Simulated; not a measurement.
# CrBrO: which moments are parallel?

CrBrO in the orthorhombic space group Pmmn. Collinear spins, PBEsol+U. Red arrows stand for moments up, blue ones for moments down; the arrows' direction in space is only a way to draw them. Other atoms are drawn small. Thin lines mark a cell that repeats in the calculation.

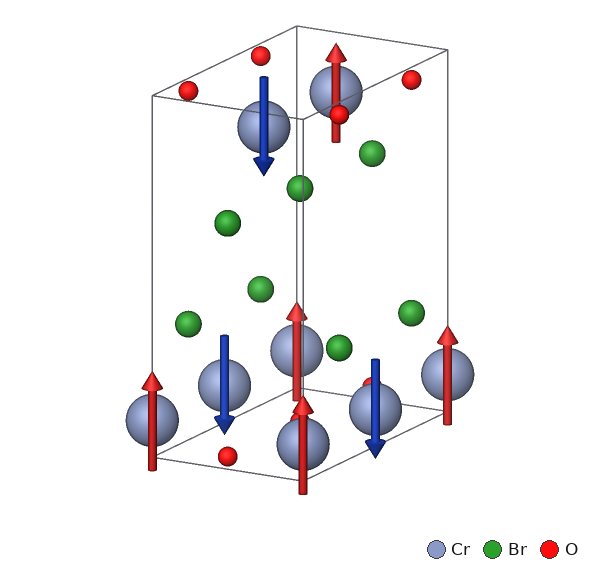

The Cr atoms carry 2.47 μB each, as the program attributes them to the atoms. Counted once each, as many moments point up as down, so the order is antiferromagnetic; the picture shows some atoms more than once. Seen from any one Cr atom, of the 4 Cr at 3.04 Å, 2 are parallel and 2 antiparallel; both Cr at 3.23 Å are antiparallel; both Cr at 3.86 Å are parallel. Whether this order is the lowest in energy takes runs of other orders to tell.

Cost of the run (SCF, PBEsol+U, spin-polarised, CrBrO, 12 atoms, k-mesh 5×8×4, cutoff 420 eV): 22 s of wall time on 4 threads of Intel Xeon Platinum 8488C (Sapphire Rapids), shared host.
